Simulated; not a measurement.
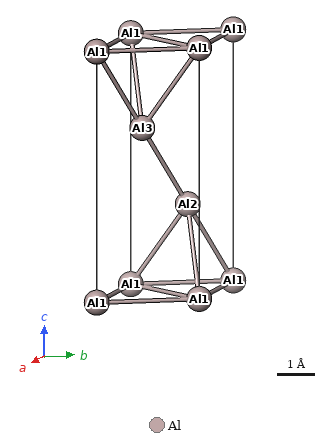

Figure 1. The structure as given in the input (ball-and-stick view of the cell of the calculation, seen slightly off an axis; atoms are numbered from 1 in the order of the input).

Run report: Al, single-point calculation

Al (Fm-3m, 3 atoms in the cell), computed with DFT PBEsol, scalar-relativistic, plane waves, PAW, no spin polarisation.

The structure derives from an entry of the Crystallography Open Database. It belongs to a series of runs on one base structure; here: bulk in the cell of the (1 1 1) plane. Figures and captions count atoms from 1; the log counts them from 0 in places.

**Log**
```
Engine: dft, aarch64-unknown-linux-gnu
Pseudopotentials: kind: paw
Pseudopotential: Al, paw, valence charge 3, recommended cutoff 420 eV (normal), Al.paw
Functional definition: PBEsol
  exchange = pbesol_x
  correlation = pbesol_c
Crystal: 3 atoms, lattice volume = 48.563 Å³
Basis set: ecut = 420 eV, 947 PW (Γ), exchange–correlation on 40×40×96 points (8 copies of the dense FFT grid, shifted against one another)
Bands: 9, of which v1, the nominal top of the filled ones, is band 5 counted from 1 (4 counted from 0)
Symmetry: 36 space group operations
Space group: Fm-3m (ITA 225), of the structure as read, at distance tolerance 3.6e-5 Å
k-points: 131 of 1152
Non-local potential: Al, projectors of the file, l = 0: 2, l = 1: 2, l = 2: 1
PAW form: soft (Blöchl's): semilocal exchange-correlation on the pseudo side does not see the compensation charge
PAW frozen core: Al, regenerated for the run's functional, and the local potential with it (the file was generated under x = pbe(κ = 0.804, μ = 0.2195149727645171), c = pbe(β = 0.06672455060314922))
PAW one-centre angular grid: Al, 110 points (default); XC on 64 Gauss nodes
Initial density: superposition of atomic densities (neutral atoms: chi_scale 0, normalization atom), corrected by the library's trained network
Initial wavefunctions: pseudopotential atomic-orbital guess
Functional: x = pbesol(κ = 0.804, μ = 0.12345679012345678), c = pbesol(β = 0.046)
SCF iter   1: F=—  HF=-1573.666887 eV  |F-HF|=—  |Δ(HF+E_count)|=         —  Δρ=7.64e-4  dr2=1.39e-4  ethr=1.77e-3  ⟨swp⟩=6.0  Hψ=9337  notcnv=0
preconditioner: auto → none  [metal: Δε(μ)=0.040 eV  Ē_g=8.255 eV  σ=0.100 eV  W_gap=0.22  n_scr=4 (ndim 8)  ℏωp=16.0 eV  f_vac=0.000  D(μ)=0.86/eV (n_scr^D=2)  sad-step TF]
SCF iter   2: F=—  HF=-1573.666918 eV  |F-HF|=—  |Δ(HF+E_count)|=   3.09e-5  Δρ=4.51e-4  dr2=5.51e-5  ethr=1.55e-6  ⟨swp⟩=1.8  Hψ=2468  notcnv=0
SCF iter   3: F=—  HF=-1573.666906 eV  |F-HF|=—  |Δ(HF+E_count)|=   1.24e-5  Δρ=3.06e-5  dr2=3.29e-7  ethr=6.12e-7  ⟨swp⟩=1.0  Hψ=1105  notcnv=0
iter 4 did not close the SCF: its close was put off for the readings that it lacked (scf_convergence_deferred on its scf_iter line)
SCF iter   4: F=-1573.666905 eV  HF=-1573.666905 eV  |F-HF|=3.02e-9  |Δ(HF+E_count)|=   1.70e-7  Δρ=4.71e-6  dr2=6.55e-9  ethr=3.66e-9  ⟨swp⟩=2.2  Hψ=1701  notcnv=0
iter 5 did not close the SCF: its close was put off for the readings that it lacked (scf_convergence_deferred on its scf_iter line)
SCF iter   5: F=-1573.666905 eV  HF=-1573.666905 eV  |F-HF|=2.46e-11  |Δ(HF+E_count)|=   2.26e-9  Δρ=4.51e-7  dr2=8.97e-11  ethr=7.27e-11  ⟨swp⟩=2.5  Hψ=1691  notcnv=0
SCF iter   6: F=-1573.666905 eV  HF=-1573.666905 eV  |F-HF|=4.55e-13  |Δ(HF+E_count)|=  2.00e-11  Δρ=3.34e-8  dr2=4.54e-13  ethr=1.00e-12  ⟨swp⟩=2.3  Hψ=4500  notcnv=0
SCF 1 converged in 6 iterations: F = -1573.666905 eV  dr2 = 4.54e-13
  greatest PAW one-centre occupation: 0.450 electrons in one spin orbital (limit 2), on the Al atom at site 2 (counted from 0), in its partial waves of l = 0
SCF converged after 6 iterations
Free energy (F): -1573.666905 eV
Harris-Foulkes:  -1573.666905 eV  (|F-HF|=4.55e-13)
Internal energy: -1573.662615 eV  (E = F + TS)
E sigma→0 (E₀):  -1573.664760 eV
Entropy (-TS):   -0.004290 eV (-1.430 meV/atom)
Fermi energy:    8.047912 eV
--- Per-component energies (eV) ---
  E_band       = 32.482472
  E_kinetic    = 69.311855
  E_local      = 30.166919  (includes V_loc(G=0)·N_el)
  E_nonlocal   = 31.218368
  E_hartree    = 0.318979
  E_xc         = -118.568857
  E_vxc        = -87.934330  (∫ρ·V_xc dr)
  E_paw        = -1364.213411  (= ΣΔE_a)
  E_vpaw       = -10.918291  (= ΣTr[D̂ρ^β])
  E_aug_tail   = -0.000008  (compensation charges beyond the density's cutoff)
  E_ewald      = -221.953877
  E_core_change = 0.057417  (= ΣΔE_core)
  E_smearing   = -0.004290  (= −TS)
  E_closure    = 0.000000  (closes the sum)
  Σ components = -1573.666905   (vs F -1573.666905, Δ=0.00e0)
--- Forces (eV/Å), atoms counted from 1 ---
  atom   1  Al     0.00000000     0.00000000     0.00000000
  atom   2  Al     0.00000000     0.00000000     0.00000000
  atom   3  Al    -0.00000000     0.00000000     0.00000000
  max |Σ_I F_I| component: 3.86e-28 eV/Å
--- Stress (GPa, compression-positive) ---
        0.416721      -0.000000       0.000000
       -0.000000       0.416721       0.000000
        0.000000       0.000000      -0.828672
  P = ⅓ Tr σ = 0.0016 GPa (0.016 kbar)
--- Band table (eV; the first three rows and the last of 131) ---
  k-point 0: bands = ["-3.1704", "-0.1463", "-0.1463", "8.5819", "8.5819", "18.9404", "18.9404", "18.9404", "18.9404"]
  k-point 1: bands = ["-3.1226", "-0.8492", "0.6459", "7.2073", "10.0308", "18.9699", "18.9699", "18.9884", "18.9884"]
  k-point 2: bands = ["-2.9794", "-1.4613", "1.5260", "5.9105", "11.5500", "18.1455", "19.0759", "19.0759", "19.1142"]
  k-point 130: bands = ["5.2934", "5.2934", "5.2934", "5.6100", "5.6100", "5.6100", "11.0765", "11.0765", "11.0765"]
```

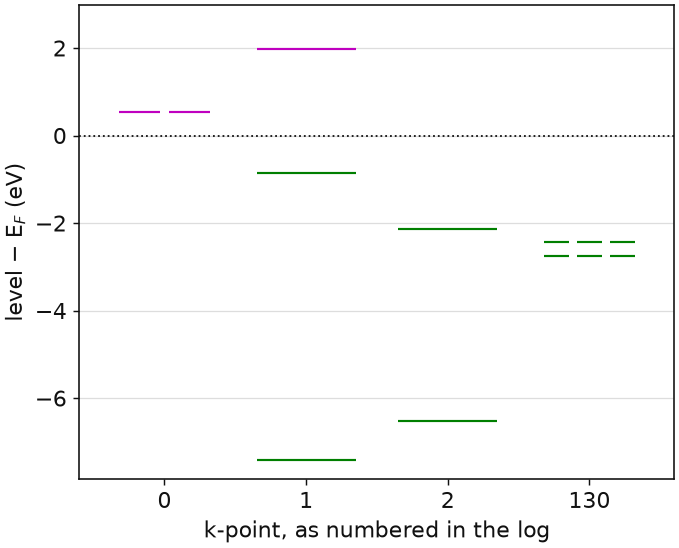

Figure 2. Kohn–Sham levels near the Fermi level (dotted) at the few k-points that the log prints; levels within 0.02 eV of each other stand side by side. The system is metallic on the full mesh.

This output came from the following input.

**Input**
```yaml
crystal:
  lattice:
    - [2.8394492406, 0.0, 0.0]
    - [-1.4197246203, 2.4590351751, 0.0]
    - [0.0, 0.0, 6.9552017901]
  atoms:
    - { symbol: Al, position: [0.0, 0.0, 0.0] }
    - { symbol: Al, position: [0.3333333333, 0.6666666667, 0.3333333333] }
    - { symbol: Al, position: [0.6666666667, 0.3333333333, 0.6666666667] }
basis:
  ecutwfc: 420
kpoints:
  mp_grid: { grid: [12, 12, 8] }
hamiltonian:
  xc: pbesol
scf:
  occupations: { method: gaussian, width: 0.1 }
output:
  forces: true
  stress: true
  eigenvalues: true
```

Launched with:
```bash
dft run input.yaml --threads 2 --pin off --max-ram 5120MiB --backend cpu --events-out ev --progress --plain --runs-dir out
```

**Results in brief**

- outcome: converged
- space group (tolerance 0.01 Å): Fm-3m (225)
- electrons treated: 9
- free energy: −1573.6669 eV
- Fermi energy: 8.048 eV
- gap on the k-point mesh: none (metallic)
- pressure: 0.00 GPa
- largest force (length of the vector): under 0.001 eV/Å
- hardware: 2 threads of Arm Neoverse V1, 24 GiB of memory available, shared host
- wall time: 1.9 s (CPU time 3.6 s)
- peak memory: 0.33 GiB
